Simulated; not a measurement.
# HfN: S on a N site, part 2 of 3

What does S on a N site do to the electrons of HfN? The defect is relaxed in a supercell and its densities are compared with the perfect crystal's.

DFT PBE, scalar-relativistic, plane waves, PAW. Earlier steps stand in the parts before.

### 4 The neutral defect

input.yaml

```yaml
crystal:
  lattice:
    - [-4.700862, 2.714044, 5.416768]
    - [4.700862, -2.714044, 5.416768]
    - [4.700862, 8.142132, -5.416767]
  atoms:
    - { symbol: Hf, position: [0.5423262683, 0.2079476774, -8.4409e-05] }
    - { symbol: Hf, position: [0.0423646364, 0.6909243795, -0.0001027246], spin: 0.2 }
    - { symbol: Hf, position: [0.8658615391, 0.0425520528, 0.1762947084], spin: 0.2 }
    - { symbol: Hf, position: [0.3763559119, 0.5408807708, 0.1663412956] }
    - { symbol: Hf, position: [0.2076929956, 0.8748520866, 0.333347707] }
    - { symbol: Hf, position: [0.7101809255, 0.3771813975, 0.3358806643] }
    - { symbol: Hf, position: [0.5404512676, 0.7084431301, 0.4989090678] }
    - { symbol: Hf, position: [0.041475327, 0.2094254203, 0.5008112459] }
    - { symbol: Hf, position: [0.8743007445, 0.5413348956, 0.666462474] }
    - { symbol: Hf, position: [0.3741267, 0.041215897, 0.663944745] }
    - { symbol: Hf, position: [0.2099441648, 0.3744578179, 0.8334264198] }
    - { symbol: Hf, position: [0.6895353961, 0.8661092627, 0.8234374157], spin: 0.2 }
    - { symbol: Hf, position: [0.9575768904, 0.3074427394, 5.67072e-05], spin: 0.2 }
    - { symbol: Hf, position: [0.4575420369, 0.790357569, 7.537e-06] }
    - { symbol: Hf, position: [0.3103789154, 0.1322849236, 0.1764505402], spin: 0.2 }
    - { symbol: Hf, position: [0.7898394279, 0.6239304313, 0.1664651527] }
    - { symbol: Hf, position: [0.6257884027, 0.9570785722, 0.3359912058] }
    - { symbol: Hf, position: [0.1256653808, 0.456955078, 0.333396906] }
    - { symbol: Hf, position: [0.9585100814, 0.7890930089, 0.4990731856] }
    - { symbol: Hf, position: [0.4594584483, 0.2900438182, 0.5010477115] }
    - { symbol: Hf, position: [0.2898345162, 0.6211440724, 0.6639608307] }
    - { symbol: Hf, position: [0.792288264, 0.1236018831, 0.6665926112] }
    - { symbol: Hf, position: [0.6234305146, 0.4574080977, 0.8336169023] }
    - { symbol: Hf, position: [0.1340188859, 0.9558432093, 0.8236129955], spin: 0.2 }
    - { symbol: S, position: [-6.54727e-05, -0.000830973, -3.96325e-05], spin: 0.2 }
    - { symbol: "N", position: [0.4999167146, 0.4991623963, 7.0554e-06] }
    - { symbol: "N", position: [0.3342463393, 0.8319715828, 0.1668986313] }
    - { symbol: "N", position: [0.8325912949, 0.3332913289, 0.1668776366] }
    - { symbol: "N", position: [0.6666074578, 0.665801319, 0.33323799] }
    - { symbol: "N", position: [0.1669550448, 0.1662235372, 0.3339563651] }
    - { symbol: "N", position: [-8.0757e-06, 0.4992575316, 0.4999622122] }
    - { symbol: "N", position: [0.4999611376, -0.0007630829, 0.4999809809] }
    - { symbol: "N", position: [0.3333002332, 0.3325714923, 0.6666880955] }
    - { symbol: "N", position: [0.8329426054, 0.8321951973, 0.6659341997] }
    - { symbol: "N", position: [0.665644669, 0.1662948199, 0.8329941785] }
    - { symbol: "N", position: [0.1672805209, 0.665072294, 0.8329508212] }
    - { symbol: "N", position: [0.2537933696, 0.2515608341, -5.10122e-05] }
    - { symbol: "N", position: [0.7461053259, 0.7467357319, -6.80834e-05] }
    - { symbol: "N", position: [0.5836941509, 0.0829520744, 0.1675170942] }
    - { symbol: "N", position: [0.0853310432, 0.5846722425, 0.1708862554] }
    - { symbol: "N", position: [0.9177439025, 0.9148453498, 0.3359002666] }
    - { symbol: "N", position: [0.4181707122, 0.4194784315, 0.3358709107] }
    - { symbol: "N", position: [0.2490683078, 0.7483602007, 0.4982025773] }
    - { symbol: "N", position: [0.7508334786, 0.2500466416, 0.5016560912] }
    - { symbol: "N", position: [0.5818792433, 0.5789034393, 0.6641375211] }
    - { symbol: "N", position: [0.0822747208, 0.0836163561, 0.6640569658] }
    - { symbol: "N", position: [0.9143984049, 0.4137103305, 0.8289714258] }
    - { symbol: "N", position: [0.4161609573, 0.9154174142, 0.8324247863] }
magnetization:
  spin_polarized: true
basis:
  ecutwfc: 420
  fft_grid_basis: typed
kpoints:
  mp_grid: { grid: [2, 2, 2] }
hamiltonian:
  xc: pbe
  pseudopotentials: { kind: paw }
scf:
  occupations: { method: gaussian, width: 0.05 }
output:
  forces: true
  stress: false
  eigenvalues: true
  bader: true
  write_density: true
  volumetric_format: npy
  populations: true
```

On the command line:

```bash
dft run input.yaml --threads 8 --pin off --max-ram 16384MiB --backend cpu --events-out ev --progress --plain --runs-dir out
```

Standard output:

```text
Warning: RAYON_NUM_THREADS=8 ignored (pool sized by the plan → 8); use --threads N
Engine: dft, aarch64-unknown-linux-gnu
Pseudopotentials: kind: paw
Pseudopotential: Hf, paw, valence charge 26, recommended cutoff 420 eV (normal), Hf.paw
Pseudopotential: S, paw, valence charge 6, recommended cutoff 420 eV (normal), S.paw
Pseudopotential: N, paw, valence charge 5, recommended cutoff 420 eV (normal), N.paw
Functional definition: PBE
  parameter kappa = 0.804
  parameter beta = 0.06672455060314922
  exchange = pbe_x(kappa = kappa, mu = beta*pi^2/3)
  correlation = pbe_c(beta = beta)
Crystal: 48 atoms, lattice volume = 552.872 Å³
Basis set: ecut = 420 eV, 10751 PW (Γ), exchange–correlation on 108×108×150 points (8 copies of the dense FFT grid, shifted against one another)
Bands: 448, of which v1, the nominal top of the filled ones, is band 373 counted from 1 (372 counted from 0)
Symmetry: 1 space group operations
Space group: P1 (ITA 1), of the structure as read, at distance tolerance 8.2e-5 Å
Magnetic group: BNS 1.1 (UNI 1), of the structure as read, at distance tolerance 8.2e-5 Å
k-points: 8
Non-local potential: Hf, projectors of the file, l = 0: 3, l = 1: 2, l = 2: 2, l = 3: 3
Non-local potential: S, projectors of the file, l = 0: 2, l = 1: 2, l = 2: 2
Non-local potential: N, projectors of the file, l = 0: 2, l = 1: 2, l = 2: 1
PAW form: soft (Blöchl's): semilocal exchange-correlation on the pseudo side does not see the compensation charge
PAW one-centre angular grid: Hf, 590 points (default); XC on 64 Gauss nodes
PAW one-centre angular grid: S, 110 points (default); XC on 64 Gauss nodes
PAW one-centre angular grid: N, 110 points (default); XC on 64 Gauss nodes
Initial density: superposition of atomic densities (chi_scale 0.1, normalization cell, long waves kept (reshape's long-wave potential 0.04 eV rms))
Starting moments: Σ|m| = 1.4 μB on 7 of 48 sites
Initial wavefunctions: pseudopotential atomic-orbital guess
Functional: x = pbe(κ = 0.804, μ = 0.2195149727645171), c = pbe(β = 0.06672455060314922)
iter 1 solved again at ethr=1.37e-3 eV; its pass at ethr=3.10e-3 eV (dr2=1.02e1 eV) is discarded
SCF iter   1: F=—  HF=-387120.963128 eV  |F-HF|=—  |Δ(HF+E_count)|=         —  Δρ=2.53e-2 (↑2.53e-2 ↓2.50e-2)  dr2=1.01e1  dr2_m=3.36e-2  M=0.070 μB ∫|m|=0.199 μB  β_m=0.30  ethr=1.37e-3  ⟨swp⟩=1.7  Hψ=30352  notcnv=0
Mixer restart at iter 1: flushing history
preconditioner: auto → Kerker (q_TF=auto, 2.867 Å⁻¹)  [metal: Δε(μ)=0.061 eV  Ē_g=18.169 eV  σ=0.050 eV  W_gap=0.47  n_scr=204 (ndim 8)  ℏωp=41.7 eV  f_vac=0.000  D(μ)=10.67/eV (n_scr^D=76)]
spin=Collinear: Kerker preconditioning applied to the charge; magnetization (m = ρ↑ − ρ↓) channel mixes plain (no charge-response kernel on spin).
SCF iter   2: F=—  HF=-387120.861130 eV  |F-HF|=—  |Δ(HF+E_count)|=   1.02e-1  Δρ=1.85e-2 (↑1.85e-2 ↓1.84e-2)  dr2=4.78e0  dr2_m=1.70e-2  M=0.058 μB ∫|m|=0.161 μB  β_m=0.60  ethr=1.36e-3  ⟨swp⟩=2.0  Hψ=8301  notcnv=0
preconditioner: auto → Resta (q_TF=auto, 2.867 Å⁻¹)  ε∞=6.3  [insulator: Δε(μ)=0.069 eV  Ē_g=18.151 eV  σ=0.050 eV  W_gap=0.54  n_scr=204 (ndim 8)  ℏωp=41.7 eV  f_vac=0.000  D(μ)=10.66/eV (n_scr^D=76)  ε∞_Penn≈6.3]
spin=Collinear: Resta preconditioning applied to the charge; magnetization (m = ρ↑ − ρ↓) channel mixes plain (no charge-response kernel on spin).
SCF iter   3: F=—  HF=-387121.948329 eV  |F-HF|=—  |Δ(HF+E_count)|=    1.09e0  Δρ=4.37e-3 (↑4.32e-3 ↓4.37e-3)  dr2=3.77e-1  dr2_m=3.18e-4  M=0.019 μB ∫|m|=0.054 μB  β_m=0.69  ethr=6.41e-4  ⟨swp⟩=3.2  Hψ=9633  notcnv=0  defer=188
SCF iter   4: F=—  HF=-387122.008361 eV  |F-HF|=—  |Δ(HF+E_count)|=   6.00e-2  Δρ=1.30e-3 (↑1.30e-3 ↓1.30e-3)  dr2=3.85e-2  dr2_m=2.04e-5  M=0.003 μB ∫|m|=0.017 μB  β_m=0.69  ethr=5.06e-5  ⟨swp⟩=2.0  Hψ=12325  notcnv=0  defer=1018
SCF iter   5: F=—  HF=-387122.001788 eV  |F-HF|=—  |Δ(HF+E_count)|=   6.57e-3  Δρ=4.90e-4 (↑4.90e-4 ↓4.88e-4)  dr2=5.25e-3  dr2_m=9.89e-6  M=0.001 μB ∫|m|=0.007 μB  β_m=0.65  ethr=5.17e-6  ⟨swp⟩=2.0  Hψ=12331  notcnv=0  defer=1018
SCF iter   6: F=—  HF=-387122.002409 eV  |F-HF|=—  |Δ(HF+E_count)|=   6.21e-4  Δρ=2.82e-4 (↑2.79e-4 ↓2.82e-4)  dr2=1.90e-3  dr2_m=2.49e-6  M=0.000 μB ∫|m|=0.004 μB  β_m=0.78  ethr=7.05e-7  ⟨swp⟩=2.0  Hψ=12383  notcnv=0  defer=1018
SCF iter   7: F=—  HF=-387122.003108 eV  |F-HF|=—  |Δ(HF+E_count)|=   6.98e-4  Δρ=9.25e-5 (↑9.00e-5 ↓9.25e-5)  dr2=2.81e-4  dr2_m=1.33e-7  M=0.000 μB ∫|m|=0.001 μB  β_m=0.72  ethr=2.56e-7  ⟨swp⟩=2.0  Hψ=12982  notcnv=0  defer=1018
SCF iter   8: F=—  HF=-387122.003090 eV  |F-HF|=—  |Δ(HF+E_count)|=   1.76e-5  Δρ=3.19e-5 (↑3.17e-5 ↓3.19e-5)  dr2=2.98e-5  dr2_m=1.19e-8  M=0.000 μB ∫|m|=0.001 μB  β_m=0.75  ethr=3.77e-8  ⟨swp⟩=2.0  Hψ=13128  notcnv=0  defer=1018
SCF iter   9: F=—  HF=-387122.003090 eV  |F-HF|=—  |Δ(HF+E_count)|=   2.03e-7  Δρ=1.56e-5 (↑1.53e-5 ↓1.56e-5)  dr2=8.65e-6  dr2_m=2.42e-9  M=0.000 μB ∫|m|=0.000 μB  β_m=0.77  ethr=4.00e-9  ⟨swp⟩=2.0  Hψ=13098  notcnv=0  defer=1018
SCF iter  10: F=—  HF=-387122.003089 eV  |F-HF|=—  |Δ(HF+E_count)|=   1.18e-6  Δρ=7.96e-6 (↑7.92e-6 ↓7.96e-6)  dr2=3.05e-6  dr2_m=4.16e-10  M=0.000 μB ∫|m|=0.000 μB  β_m=0.67  ethr=1.16e-9  ⟨swp⟩=2.0  Hψ=13130  notcnv=0  defer=1018
SCF iter  11: F=—  HF=-387122.003088 eV  |F-HF|=—  |Δ(HF+E_count)|=   7.22e-7  Δρ=2.28e-6 (↑2.28e-6 ↓2.27e-6)  dr2=1.62e-7  dr2_m=8.46e-11  M=0.000 μB ∫|m|=0.000 μB  β_m=0.71  ethr=4.10e-10  ⟨swp⟩=2.0  Hψ=13128  notcnv=0  defer=1018
SCF iter  12: F=—  HF=-387122.003088 eV  |F-HF|=—  |Δ(HF+E_count)|=   1.03e-7  Δρ=9.26e-7 (↑9.26e-7 ↓9.26e-7)  dr2=2.42e-8  dr2_m=3.21e-11  M=0.000 μB ∫|m|=0.000 μB  β_m=0.82  ethr=2.17e-11  ⟨swp⟩=2.0  Hψ=13130  notcnv=0  defer=1018
SCF iter  13: F=-387122.003088 eV  HF=-387122.003088 eV  |F-HF|=5.76e-9  |Δ(HF+E_count)|=   2.69e-8  Δρ=4.23e-7 (↑4.08e-7 ↓4.23e-7)  dr2=6.84e-9  dr2_m=5.23e-12  M=0.000 μB ∫|m|=0.000 μB  ethr=3.25e-12  ⟨swp⟩=7.9  Hψ=30469  notcnv=0
SCF 1 converged in 13 iterations: F = -387122.003088 eV  dr2 = 6.84e-9
WARN: the starting moments were not kept: the SCF closed with an absolute magnetisation of 1.6e-5 μB, where they sum to 1.4 μB in size (7 sites). That is at most 0.1 of that sum. Measured as dr2_m measures the in/out step, that magnetisation stands 2.8e-12 eV from none, at or under the dr2_threshold of 1.0e-7 eV: it is no larger than a step whose dr2_m would equal this threshold. The system may hold no moment; this SCF shows only that its start led to no more than that. To try another start: raise the starting moments (crystal.atoms[].spin, magnetization.per_species, magnetization.initial_magnetization, or on a non-collinear deck that types none of these the spinor_matrix: blocks that start its atoms; where the total moment is fixed, keep their sum and leave initial_magnetization as it is; typed ones take the place of any that the run laid by itself, positive ones on a crystal's lanthanoids without a Hubbard term where scf.initial_density.shell_occupations: [] is typed) or, if the notice of its spin-set hold's release reads "site moments contracting" or "site moments show no strong build", lengthen the hold (scf.mixing.spin_hold: { on: { confirm: 4 } }). Each may lead to a state that holds a moment. A second SCF, from the converged charge density, with the starting moments and any scf.initial_density.shell_occupations laid on it anew, would have followed, and was not run: the deck does not ask for one (magnetization.retry_lost_moments is false, the default). To let it run, set magnetization.retry_lost_moments: true and run the deck again, where that key's refused combinations let it; where memory then withholds it, that run's warning says so.
SCF converged after 13 iterations
Magnetization: 0.0000 μB (372.5000 up, 372.5000 down)
Absolute magnetization: 0.0000 μB (∫|ρ↑−ρ↓|, with the PAW one-centre terms)
Spin contamination: 0.0000 ħ² per cell (⟨S²⟩ above its minimum at these occupations)
Per-site moments (μB) at R_I (Å): [(6.493498765642359e-8, 0.9233972373205733), (2.1761906434200312e-8, 0.9083307193129869), (1.5739694075436964e-7, 0.8909732574260197), (-2.2199184881469992e-7, 0.9255895439041955), (4.735280238271078e-8, 0.9221764065898701), (-1.593336423669361e-8, 0.9233482963076586), (-4.736629145910177e-8, 0.9201473656011715), (-4.821372552430504e-8, 0.9206969578235812), (3.5613941069651455e-8, 0.922154729599508), (-1.810966949887665e-8, 0.9231233165296393), (-2.335918532274965e-7, 0.9260377642072197), (1.5340961894690206e-7, 0.8912971897918354), (9.880906060921449e-8, 0.9081166441620439), (1.6613079944634415e-7, 0.9235524096861494), (2.1111837212055836e-7, 0.8910465020775227), (-1.5540343257306253e-7, 0.9259251845614763), (4.3030210908072527e-8, 0.9231347415359663), (1.1161683662820814e-7, 0.9222670891257628), (-7.549844931666446e-9, 0.9202915674116737), (-1.5672957633069704e-9, 0.9200401951783094), (4.9574960896818857e-8, 0.9232277014628956), (1.0695794647221947e-7, 0.9217965528604216), (-1.527754757242134e-7, 0.9255474900564239), (2.118536818734609e-7, 0.8908678524956852), (1.1505158689333346e-7, 0.9844403770558049), (7.880345842419969e-8, 0.9276776933655336), (-1.4684526962507721e-7, 0.9293802013241877), (-1.4817835306349155e-7, 0.9296809261856215), (1.084747376359551e-7, 0.9270271668872936), (-3.314549428319907e-8, 0.929906508754656), (-5.496454880412048e-8, 0.9232277014628956), (-5.448171698369175e-8, 0.9231233165296393), (1.0910537571337318e-7, 0.9270941600355824), (-3.076215268718394e-8, 0.9301030624288111), (-1.4908663402448072e-7, 0.92953577557549), (-1.457201790442824e-7, 0.9297765312037726), (1.3857900983196894e-7, 0.9233972373205733), (1.327127054441123e-7, 0.9235524096861494), (5.03974016230507e-8, 0.8909732574260197), (3.652315420800473e-8, 0.9081166441620439), (9.2105433255609e-8, 0.9064022627439872), (8.974989660141416e-8, 0.9059011688113957), (-1.9384950220811515e-8, 0.9284412283663129), (-1.7851178075445882e-8, 0.9282399407174906), (9.114468617264853e-8, 0.9057256532242216), (9.097709451938948e-8, 0.9064010627989157), (3.955997214064936e-8, 0.9083307193129869), (5.133714768943607e-8, 0.8908678524956852)]
Free energy (F): -387122.003088 eV
Harris-Foulkes:  -387122.003088 eV  (|F-HF|=5.76e-9)
Internal energy: -387121.989854 eV  (E = F + TS)
E sigma→0 (E₀):  -387121.996471 eV
Entropy (-TS):   -0.013235 eV (-0.276 meV/atom)
Fermi energy:    23.477370 eV
--- Per-component energies (eV) ---
  E_band       = 4534.295170
  E_kinetic    = 13388.043959
  E_local      = -113471.233775  (includes V_loc(G=0)·N_el)
  E_nonlocal   = -28773.513859
  E_hartree    = 54000.064853
  E_xc         = -8733.090013
  E_vxc        = -8309.157783  (∫ρ·V_xc dr)
  E_paw        = -169797.188482  (= ΣΔE_a)
  E_vpaw       = 33700.025396  (= ΣTr[D̂ρ^β])
  E_aug_tail   = 0.002223  (compensation charges beyond the density's cutoff)
  E_ewald      = -133735.074759
  E_smearing   = -0.013235  (= −TS)
  E_closure    = 0.000000  (closes the sum)
  Σ components = -387122.003088   (vs F -387122.003088, Δ=0.00e0)
--- Forces (eV/Å), atoms counted from 1 ---
  atom   1  Hf     0.00197008     0.00446139    -0.00198366
  atom   2  Hf     0.00812442     0.00140135    -0.01402381
  atom   3  Hf    -0.01190214     0.02186602     0.00101674
  atom   4  Hf    -0.00323061     0.00741081    -0.00127832
  atom   5  Hf    -0.00612211     0.00057526    -0.00185778
  atom   6  Hf     0.00279893     0.00270204     0.00288440
  atom   7  Hf    -0.00918975     0.00573144    -0.00597061
  atom   8  Hf     0.00749051     0.02580598    -0.01163617
  atom   9  Hf     0.00920049     0.00714799     0.00151976
  atom  10  Hf    -0.00321316     0.01157117     0.00937094
  atom  11  Hf     0.00388696     0.01310239    -0.00472986
  atom  12  Hf    -0.00406685     0.01565575     0.00104098
  atom  13  Hf    -0.01188423    -0.01270370     0.01154621
  atom  14  Hf    -0.00323916    -0.00848205     0.00720498
  atom  15  Hf     0.00603081    -0.01155273    -0.00965839
  atom  16  Hf    -0.00901056    -0.00546321     0.01057817
  atom  17  Hf     0.00983058    -0.01688005     0.00036890
  atom  18  Hf     0.00606664    -0.00985363     0.00229046
  atom  19  Hf    -0.00954776    -0.01830852    -0.00188391
  atom  20  Hf    -0.00512899    -0.00476254     0.00603990
  atom  21  Hf     0.01683049     0.00169447    -0.00727702
  atom  22  Hf     0.00251486    -0.00543611    -0.00532439
  atom  23  Hf     0.00009703    -0.00946654     0.01253940
  atom  24  Hf     0.00973885    -0.02026106    -0.00820169
  atom  25  S     -0.00205010     0.00071747     0.00254298
  atom  26  N     -0.00222328    -0.00451775     0.00346667
  atom  27  N      0.00553707    -0.00043609     0.00883030
  atom  28  N      0.00183277     0.00286501    -0.01005992
  atom  29  N      0.00326992     0.00160799     0.00051785
  atom  30  N     -0.00282367     0.00171999     0.00003037
  atom  31  N     -0.00152596    -0.00271758    -0.00230266
  atom  32  N     -0.00166880    -0.00001519     0.00024944
  atom  33  N     -0.00397966    -0.00039895     0.00068503
  atom  34  N     -0.00224903     0.00185863     0.00147403
  atom  35  N      0.00185662    -0.00008991    -0.00439572
  atom  36  N      0.00101793     0.00355951     0.00574930
  atom  37  N      0.00284788    -0.00176711    -0.00606586
  atom  38  N      0.00092847     0.00295098     0.00481372
  atom  39  N      0.00024349     0.00079901     0.00148112
  atom  40  N      0.00543558     0.01099325     0.00475328
  atom  41  N     -0.00427074    -0.02040197    -0.00087115
  atom  42  N     -0.00874245    -0.00819595    -0.00195734
  atom  43  N     -0.00507935    -0.00295231     0.00027981
  atom  44  N      0.00440839     0.00606821    -0.00167354
  atom  45  N      0.00704508    -0.00060930     0.00027792
  atom  46  N      0.00398696     0.01186514    -0.00429999
  atom  47  N     -0.00414110     0.00123985     0.00119009
  atom  48  N     -0.00770122    -0.00009859     0.00270895
  max |Σ_I F_I| component: 2.78e-7 eV/Å
--- Band table (eV; the first three rows and the last of 16) ---
[... 4 lines left out ...]
--- Löwdin populations: 48 sites ---
  site symbol       q [e]    m [muB]
     0     Hf     25.2790     0.0000
     1     Hf     25.4278     0.0000
     2     Hf     25.4142     0.0000
     3     Hf     25.2916    -0.0000
     4     Hf     25.2823     0.0000
     5     Hf     25.3048    -0.0000
     6     Hf     25.2960    -0.0000
     7     Hf     25.2960    -0.0000
     8     Hf     25.2821     0.0000
     9     Hf     25.3048    -0.0000
    10     Hf     25.2916    -0.0000
    11     Hf     25.4139     0.0000
    12     Hf     25.4280     0.0000
    13     Hf     25.2789     0.0000
    14     Hf     25.4140     0.0000
    15     Hf     25.2916    -0.0000
    16     Hf     25.3048     0.0000
    17     Hf     25.2824     0.0000
    18     Hf     25.2959    -0.0000
    19     Hf     25.2960    -0.0000
    20     Hf     25.3048     0.0000
    21     Hf     25.2822     0.0000
    22     Hf     25.2915    -0.0000
    23     Hf     25.4140     0.0000
    24      S      5.8370     0.0000
    25      N      5.6381     0.0000
    26      N      5.6533    -0.0000
    27      N      5.6532    -0.0000
    28      N      5.6380     0.0000
    29      N      5.6573    -0.0000
    30      N      5.6377    -0.0000
    31      N      5.6377    -0.0000
    32      N      5.6380     0.0000
    33      N      5.6574    -0.0000
    34      N      5.6533    -0.0000
    35      N      5.6533    -0.0000
    36      N      5.6500     0.0000
    37      N      5.6502     0.0000
    38      N      5.6220     0.0000
    39      N      5.6249     0.0000
    40      N      5.6370     0.0000
    41      N      5.6370     0.0000
    42      N      5.6374    -0.0000
    43      N      5.6375    -0.0000
    44      N      5.6370     0.0000
    45      N      5.6370     0.0000
    46      N      5.6250     0.0000
    47      N      5.6220     0.0000
  spilling = 0.002229 (of n_electrons = 745.000000)
--- Bader charges: 48 sites ---
  site symbol  charge [e]  shift [e]    m [muB]
     0     Hf      1.8604     0.0022     0.0000
     1     Hf      1.7510     0.0022     0.0000
     2     Hf      1.7854     0.0024     0.0000
     3     Hf      1.8432     0.0023     0.0000
     4     Hf      1.8642     0.0023     0.0000
     5     Hf      1.8177     0.0022     0.0000
     6     Hf      1.8432     0.0023     0.0000
     7     Hf      1.8434     0.0023     0.0000
     8     Hf      1.8643     0.0023     0.0000
     9     Hf      1.8177     0.0022     0.0000
    10     Hf      1.8432     0.0023     0.0000
    11     Hf      1.7861     0.0024     0.0000
    12     Hf      1.7510     0.0022     0.0000
    13     Hf      1.8604     0.0022     0.0000
    14     Hf      1.7859     0.0024     0.0000
    15     Hf      1.8431     0.0023     0.0000
    16     Hf      1.8176     0.0022     0.0000
    17     Hf      1.8639     0.0023     0.0000
    18     Hf      1.8436     0.0023     0.0000
    19     Hf      1.8433     0.0023     0.0000
    20     Hf      1.8176     0.0022     0.0000
    21     Hf      1.8642     0.0023     0.0000
    22     Hf      1.8433     0.0023     0.0000
    23     Hf      1.7859     0.0024     0.0000
    24      S     -1.5240     0.0011     0.0000
    25      N     -1.8395     0.0024     0.0000
    26      N     -1.8237     0.0020     0.0000
    27      N     -1.8237     0.0020     0.0000
    28      N     -1.8450     0.0024     0.0000
    29      N     -1.8290     0.0020     0.0000
    30      N     -1.8462     0.0024     0.0000
    31      N     -1.8462     0.0024     0.0000
    32      N     -1.8450     0.0024     0.0000
    33      N     -1.8289     0.0020     0.0000
    34      N     -1.8237     0.0020     0.0000
    35      N     -1.8237     0.0020     0.0000
    36      N     -1.8255     0.0019     0.0000
    37      N     -1.8254     0.0019     0.0000
    38      N     -1.8572     0.0029     0.0000
    39      N     -1.8557     0.0028     0.0000
    40      N     -1.8477     0.0025     0.0000
    41      N     -1.8478     0.0025     0.0000
    42      N     -1.8366     0.0023     0.0000
    43      N     -1.8365     0.0023     0.0000
    44      N     -1.8477     0.0025     0.0000
    45      N     -1.8478     0.0025     0.0000
    46      N     -1.8556     0.0028     0.0000
    47      N     -1.8573     0.0029     0.0000
  estimated error of the sums over rays = 6.5e-4 e
```

Wall time 2.5 min (8 threads of Arm Neoverse V2, shared host); peak memory 8.8 GiB.

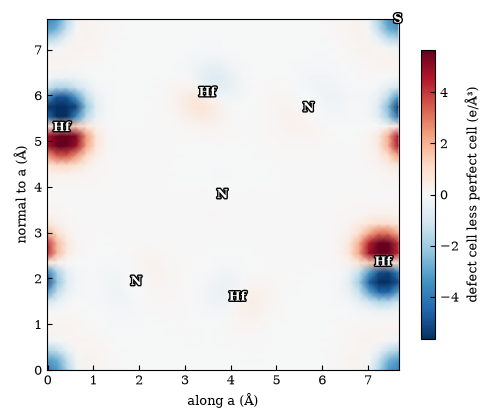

Density of the defect cell less that of the perfect one in a lattice plane of the grid's cell (edges 7.67 and 7.67 Å, at 0.000 of the third edge), which holds Hf and S and N; moved atoms show as pairs of gain and loss.

[end of part 2 of 3]
